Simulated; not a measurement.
## Single-point calculation, with input and output: EuY3Al8Si8 (part 1 of 2)

- system: EuY3Al8Si8 (20 atoms in the cell)
- method: DFT PBE, scalar-relativistic, plane waves, PAW, spin-polarised

The structure derives from an entry of the Crystallography Open Database. It belongs to a series of runs on one base structure; here: search for the state of the open shells. Figures and captions count atoms from 1; the log counts them from 0 in places.

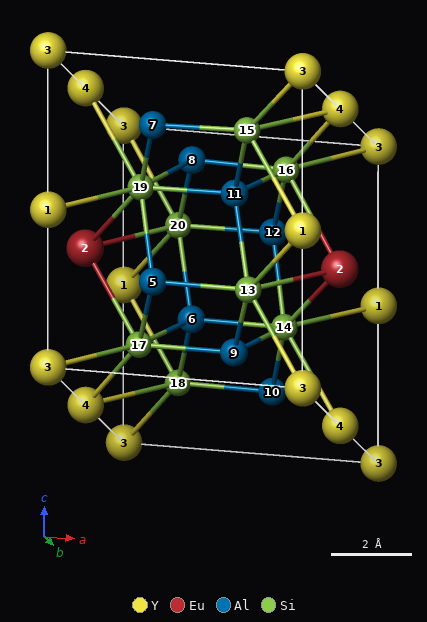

*The structure as given in the input (ball-and-stick view of the cell of the calculation, seen at an oblique angle; atoms are numbered from 1 in the order of the input). An atom can appear more than once, as a periodic image.*

Results in brief

| quantity | value |
| --- | --- |
| outcome | converged |
| electrons treated | 106 |
| free energy | −29705.7087 eV |
| Fermi energy | 8.147 eV |
| gap on the k-point mesh | 0.13 eV |
| net moment of the cell | 5.99 μB |
| integrated absolute moment | 7.89 μB |
| largest force (length of the vector) | 1.009 eV/Å |
| hardware | 8 threads of Intel Xeon (Granite Rapids), 32 GiB of memory available, shared host |
| wall time | 2.6 s (CPU time 14 s) |
| peak memory | 0.72 GiB |

Remarks

The k-point mesh is coarse (a preliminary or cheap run), so energies and forces are approximate. The electronic state found may not be the lowest one. The program warns: the state was not tested for a lower one. So coarse a mesh can miss the band edges, so the true gap of this method can be much smaller, or zero.

Input file
```yaml
crystal:
  lattice:
    - [0.0, 0.0, -6.6813629301]
    - [4.2050460973, -7.2833535005, 0.0]
    - [-8.4100922048, 5.9e-09, 0.0]
  atoms:
    - { symbol: "Y", position: [0.0022166394, 0.0022079799, 0.498411574] }
    - { symbol: Eu, position: [-0.0003967792, 0.4972205324, 0.4942447457], spin: 6.0 }
    - { symbol: "Y", position: [0.0015336297, 0.0031176503, 1.0011601781] }
    - { symbol: "Y", position: [0.0003550445, 0.5013269538, 1.0005770008] }
    - { symbol: Al, position: [0.363862987, 0.166467157, 0.3342509771] }
    - { symbol: Al, position: [0.3667323975, 0.6667537702, 0.3345478625] }
    - { symbol: Al, position: [0.3620512054, 0.1722592953, 0.8299771535] }
    - { symbol: Al, position: [0.3667285456, 0.6752929392, 0.8387159559] }
    - { symbol: Al, position: [0.6335795901, 0.330468054, 0.1674024138] }
    - { symbol: Al, position: [0.6361496199, 0.8263751009, 0.1615676437] }
    - { symbol: Al, position: [0.6339097819, 0.3383363093, 0.6706217787] }
    - { symbol: Al, position: [0.6369211773, 0.8346018346, 0.6659989364] }
    - { symbol: Si, position: [0.7370915419, 0.1720651619, 0.3345074983] }
    - { symbol: Si, position: [0.7316468766, 0.6658791994, 0.3330119343] }
    - { symbol: Si, position: [0.7334538857, 0.16743399, 0.83602076] }
    - { symbol: Si, position: [0.7371162412, 0.6706974487, 0.8314950743] }
    - { symbol: Si, position: [0.2596624912, 0.3330153088, 0.1683118832] }
    - { symbol: Si, position: [0.2632752694, 0.8349826723, 0.1667623264] }
    - { symbol: Si, position: [0.2666998863, 0.3331405529, 0.665393907] }
    - { symbol: Si, position: [0.2662229572, 0.8298720214, 0.6629369608] }
basis:
  ecutwfc: 420
kpoints:
  mp_grid: { grid: [1, 1, 1], shift: [0.0, 0.0, 0.0] }
hamiltonian:
  xc: pbe
scf:
  occupations: { method: gaussian, width: 0.05 }
output:
  forces: true
  stress: true
  eigenvalues: true
  populations: true
  hubbard: { sites: [{ species: Eu, l: f }] }
magnetization:
  spin_polarized: true
```

Command:
```bash
dft run input.yaml --threads 8 --pin off --max-ram 14336MiB --backend cpu --events-out ev --progress --plain --runs-dir out
```

Log
```
Warning: where an SCF of this run starts from atoms to list the orders of its open shells, Eu (site 1, from 0) starts with 6.32 μB on its 4f shell, in the place of the 6.00 μB that the deck gives it: an open f shell starts with all that it can hold by Hund's first rule. To start from spheres of the given moment, type scf.initial_density.shell_occupations: []
Eu: projections on atomic orbitals take those of the free atom [Kr 4d10] 4f7 5s2 5p6 5d0 6s2, of charge +0.00 (hamiltonian.pseudopotentials.projection_atoms); the dataset's partial waves leave at most 1.0e-3 of an orbital's norm unspanned inside its sphere
Engine: dft, x86_64-unknown-linux-gnu
Pseudopotentials: kind: paw
Pseudopotential: Y, paw, valence charge 11, recommended cutoff 420 eV (normal), Y.paw
Pseudopotential: Eu, paw, valence charge 17, recommended cutoff 420 eV (normal), Eu.paw
Pseudopotential: Al, paw, valence charge 3, recommended cutoff 420 eV (normal), Al.paw
Pseudopotential: Si, paw, valence charge 4, recommended cutoff 420 eV (normal), Si.paw
Functional definition: PBE
  parameter kappa = 0.804
  parameter beta = 0.06672455060314922
  exchange = pbe_x(kappa = kappa, mu = beta*pi^2/3)
  correlation = pbe_c(beta = beta)
Crystal: 20 atoms, lattice volume = 409.258 Å³
Basis set: ecut = 420 eV, 7937 PW (Γ), exchange–correlation on 90×120×120 points (8 copies of the dense FFT grid, shifted against one another)
Bands: 76, of which v1, the nominal top of the filled ones, is band 53 counted from 1 (52 counted from 0)
Symmetry: 1 space group operations
Space group: P1 (ITA 1), of the structure as read, at distance tolerance 7.4e-5 Å
Magnetic group: BNS 1.1 (UNI 1), of the structure as read, at distance tolerance 7.4e-5 Å
k-points: 1
Non-local potential: Y, projectors of the file, l = 0: 3, l = 1: 2, l = 2: 2, l = 3: 1
Non-local potential: Eu, projectors of the file, l = 0: 3, l = 1: 2, l = 2: 2, l = 3: 3
Non-local potential: Al, projectors of the file, l = 0: 2, l = 1: 2, l = 2: 1
Non-local potential: Si, projectors of the file, l = 0: 2, l = 1: 2, l = 2: 2
PAW form: soft (Blöchl's): semilocal exchange-correlation on the pseudo side does not see the compensation charge
PAW one-centre angular grid: Y, 590 points (default); XC on 64 Gauss nodes
PAW one-centre angular grid: Eu, 590 points (default); XC on 64 Gauss nodes
PAW one-centre angular grid: Al, 110 points (default); XC on 64 Gauss nodes
PAW one-centre angular grid: Si, 110 points (default); XC on 64 Gauss nodes
Initial density: superposition of atomic densities (chi_scale 0.1, normalization cell, long waves kept (reshape's long-wave potential 0.05 eV rms))
Starting moments: Σ|m| = 6 μB on 1 of 20 sites
Initial wavefunctions: pseudopotential atomic-orbital guess
Functional: x = pbe(κ = 0.804, μ = 0.2195149727645171), c = pbe(β = 0.06672455060314922)
SCF iter   1: F=—  HF=-29706.995277 eV  |F-HF|=—  |Δ(HF+E_count)|=         —  Δρ=1.73e-2 (↑1.55e-2 ↓1.73e-2)  dr2=6.70e0  dr2_m=8.53e-2  M=5.947 μB ∫|m|=7.090 μB  β_m=0.30  ethr=3.10e-3  ⟨swp⟩=8.5  Hψ=757  notcnv=0  defer=1
Mixer restart at iter 1: flushing history
preconditioner: auto → Resta (q_TF=auto, 2.178 Å⁻¹)  ε∞=7.3  [insulator: Δε(μ)=0.107 eV  Ē_g=6.285 eV  σ=0.050 eV  W_gap=0.87  n_scr=70 (ndim 8)  ℏωp=15.8 eV  f_vac=0.000  D(μ)=8.97/eV (n_scr^D=58)  ε∞_Penn≈7.3]
spin=Collinear: Resta preconditioning applied to the charge; magnetization (m = ρ↑ − ρ↓) channel mixes plain (no charge-response kernel on spin).
SCF iter   2: F=—  HF=-29706.175695 eV  |F-HF|=—  |Δ(HF+E_count)|=   8.20e-1  Δρ=1.28e-2 (↑1.14e-2 ↓1.28e-2)  dr2=3.05e0  dr2_m=7.95e-2  M=5.984 μB ∫|m|=7.244 μB  β_m=0.62  ethr=3.10e-3  ⟨swp⟩=1.5  Hψ=180  notcnv=0  defer=21
SCF iter   3: F=—  HF=-29705.680873 eV  |F-HF|=—  |Δ(HF+E_count)|=   4.95e-1  Δρ=3.34e-3 (↑3.34e-3 ↓2.85e-3)  dr2=1.73e-1  dr2_m=3.53e-3  M=5.987 μB ∫|m|=7.553 μB  β_m=0.58  ethr=2.87e-3  ⟨swp⟩=2.5  Hψ=223  notcnv=0  defer=33
SCF iter   4: F=—  HF=-29705.610031 eV  |F-HF|=—  |Δ(HF+E_count)|=   7.08e-2  Δρ=4.15e-3 (↑4.15e-3 ↓1.31e-3)  dr2=1.29e-1  dr2_m=1.48e-2  M=5.997 μB ∫|m|=7.708 μB  β_m=0.74  ethr=1.63e-4  ⟨swp⟩=3.0  Hψ=283  notcnv=0  defer=33
SCF iter   5: F=—  HF=-29705.682427 eV  |F-HF|=—  |Δ(HF+E_count)|=   7.24e-2  Δρ=2.11e-3 (↑2.11e-3 ↓6.88e-4)  dr2=3.35e-2  dr2_m=3.94e-3  M=5.998 μB ∫|m|=7.787 μB  β_m=0.80  ethr=1.22e-4  ⟨swp⟩=3.0  Hψ=287  notcnv=0  defer=33
SCF iter   6: F=—  HF=-29705.705059 eV  |F-HF|=—  |Δ(HF+E_count)|=   2.26e-2  Δρ=8.35e-4 (↑8.35e-4 ↓1.98e-4)  dr2=3.25e-3  dr2_m=6.56e-4  M=5.995 μB ∫|m|=7.841 μB  β_m=0.88  ethr=3.16e-5  ⟨swp⟩=2.5  Hψ=257  notcnv=0  defer=33
SCF iter   7: F=—  HF=-29705.709298 eV  |F-HF|=—  |Δ(HF+E_count)|=   4.24e-3  Δρ=3.44e-4 (↑3.44e-4 ↓5.03e-5)  dr2=7.37e-4  dr2_m=1.11e-4  M=5.994 μB ∫|m|=7.866 μB  β_m=0.94  ethr=3.07e-6  ⟨swp⟩=2.5  Hψ=275  notcnv=0  defer=33
SCF iter   8: F=—  HF=-29705.710012 eV  |F-HF|=—  |Δ(HF+E_count)|=   7.14e-4  Δρ=1.21e-4 (↑1.21e-4 ↓1.91e-5)  dr2=9.40e-5  dr2_m=1.33e-5  M=5.994 μB ∫|m|=7.876 μB  β_m=0.97  ethr=6.95e-7  ⟨swp⟩=2.5  Hψ=251  notcnv=0  defer=33
SCF iter   9: F=—  HF=-29705.708730 eV  |F-HF|=—  |Δ(HF+E_count)|=   1.28e-3  Δρ=2.68e-5 (↑2.68e-5 ↓1.01e-5)  dr2=8.01e-6  dr2_m=7.21e-7  M=5.993 μB ∫|m|=7.880 μB  β_m=0.95  ethr=8.87e-8  ⟨swp⟩=2.5  Hψ=255  notcnv=0  defer=33
SCF iter  10: F=—  HF=-29705.708733 eV  |F-HF|=—  |Δ(HF+E_count)|=   2.72e-6  Δρ=5.34e-6 (↑5.30e-6 ↓5.34e-6)  dr2=4.87e-7  dr2_m=6.26e-8  M=5.993 μB ∫|m|=7.881 μB  β_m=0.98  ethr=7.55e-9  ⟨swp⟩=2.5  Hψ=253  notcnv=0  defer=33
SCF iter  11: F=—  HF=-29705.708733 eV  |F-HF|=—  |Δ(HF+E_count)|=   3.06e-7  Δρ=2.83e-6 (↑2.30e-6 ↓2.83e-6)  dr2=6.53e-8  dr2_m=1.83e-8  M=5.993 μB ∫|m|=7.881 μB  β_m=0.99  ethr=4.59e-10  ⟨swp⟩=2.0  Hψ=233  notcnv=0  defer=33
SCF iter  12: F=—  HF=-29705.708733 eV  |F-HF|=—  |Δ(HF+E_count)|=   9.49e-8  Δρ=1.85e-6 (↑1.85e-6 ↓1.43e-6)  dr2=1.63e-8  dr2_m=7.35e-9  M=5.993 μB ∫|m|=7.882 μB  β_m=0.99  ethr=6.16e-11  ⟨swp⟩=2.0  Hψ=252  notcnv=0  defer=33
SCF iter  13: F=-29705.708733 eV  HF=-29705.708733 eV  |F-HF|=7.13e-10  |Δ(HF+E_count)|=   3.91e-8  Δρ=6.54e-7 (↑5.02e-7 ↓6.54e-7)  dr2=2.54e-9  dr2_m=1.11e-9  M=5.993 μB ∫|m|=7.882 μB  ethr=1.54e-11  ⟨swp⟩=14.0  Hψ=1096  notcnv=0
SCF 1 converged in 13 iterations: F = -29705.708733 eV  dr2 = 2.54e-9
  greatest PAW one-centre occupation: 1.000 electrons in one spin orbital (limit 2), on the Eu atom at site 1 (counted from 0), in its partial waves of l = 0
```

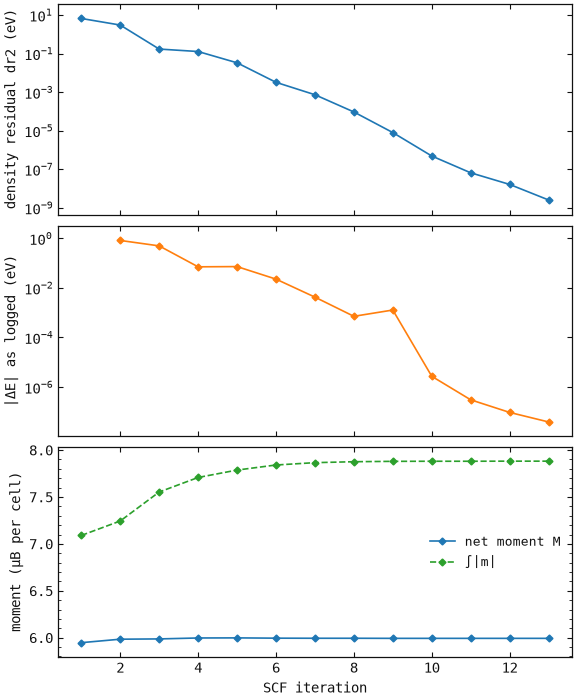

*Convergence of the self-consistent field: density residual dr2, size of the energy change and magnetic moment against the SCF iteration.*

The residual falls at every step. The net moment stays at 6.0 μB per cell.

```
SCF converged after 13 iterations
Magnetization: 5.9935 μB (55.9967 up, 50.0033 down)
Absolute magnetization: 7.8904 μB (∫|ρ↑−ρ↓|, with the PAW one-centre terms)
Spin contamination: 0.8333 ħ² per cell (⟨S²⟩ above its minimum at these occupations)
Per-site moments (μB) at R_I (Å): [(-0.004681194912241488, 1.2290284204439026), (6.566664234346222, 1.2135155686935126), (-0.004496256714118595, 1.220054195937174), (-0.00500052179332907, 1.236911832301429), (-0.007809463745482601, 1.0288164099012704), (-0.007987043625628663, 1.0057376594424228), (-0.011100589979541024, 1.0125384973996592), (-0.008821349022471442, 1.0210477466837011), (-0.009110743820567218, 1.0188244380087272), (-0.012549876034194206, 1.0279948802370558), (-0.008058530336206687, 1.0122148155573774), (-0.008567485945513707, 1.0217690353775342), (-0.041551940897625324, 1.0188244380087272), (-0.042017182546273964, 1.0057376594424228), (-0.03960022947256694, 1.024131796522075), (-0.044452529320666276, 1.0210477466837011), (-0.04184236772792598, 1.030567975265516), (-0.03873994645970182, 1.0261011726909197), (-0.04254748667221568, 1.0122148155573774), (-0.04158755022075709, 1.0217690353775342)]
Free energy (F): -29705.708733 eV
Harris-Foulkes:  -29705.708733 eV  (|F-HF|=7.13e-10)
Internal energy: -29705.702582 eV  (E = F + TS)
E sigma→0 (E₀):  -29705.705658 eV
Entropy (-TS):   -0.006151 eV (-0.308 meV/atom)
Fermi energy:    8.147270 eV
```
